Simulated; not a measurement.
# Lattice vibrations of CdO along high-symmetry lines

Monteponite (CdO) in the cubic space group Fm3̄m, a = 4.726 Å. The phonons were computed with PBE+D3(BJ) by linear response on a 4 × 4 × 4 mesh of wavevectors (a plane-wave cutoff of 420 eV and 16 × 16 × 16 k-points), at the computed lattice constants. The density of states beside it is slightly smoothed.

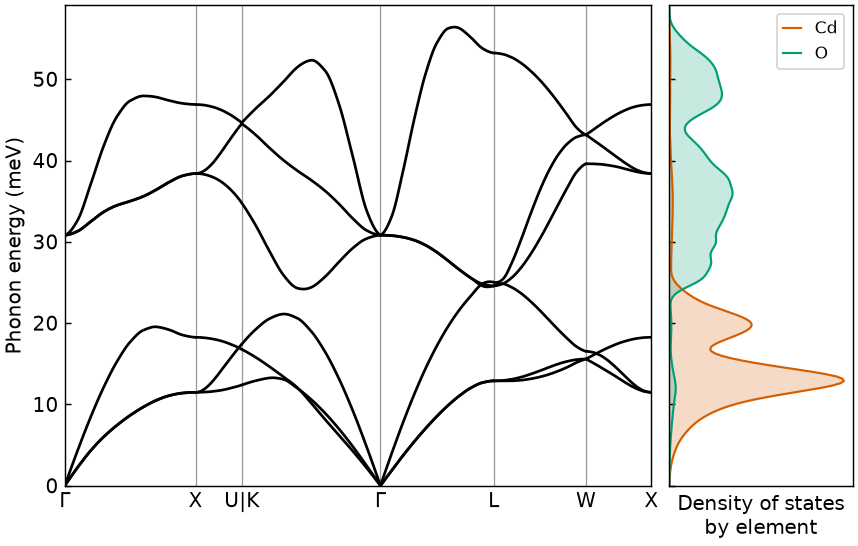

**How many atoms does the primitive cell hold, judging by the number of branches?** Two: there are 6 branches, three for each atom.

**What is the highest frequency on the path, in meV and in THz?** 56.3 meV, which is 13.60 THz.

**What do the slopes of the acoustic branches at Γ tell?** The slopes of the acoustic branches next to Γ give speeds of sound towards X of 2.6 km/s for the two transverse waves and 5.0 km/s for the longitudinal one.

**Which of the acoustic branches coincide along a line from Γ?** Along Γ–X, for example, the two lowest branches coincide: they are the transverse acoustic pair, which reaches 11.5 meV at X.

In the lowest 30 % of the frequency range Cd has 95 % of the density of states, in the highest quarter O has 97 %.

Run time: 15 min on 4 threads of Arm Neoverse N1, shared host (DFPT phonons, PBE+D3(BJ), CdO, 2 atoms, k-mesh 16×16×16, cutoff 420 eV, q-mesh 4×4×4).
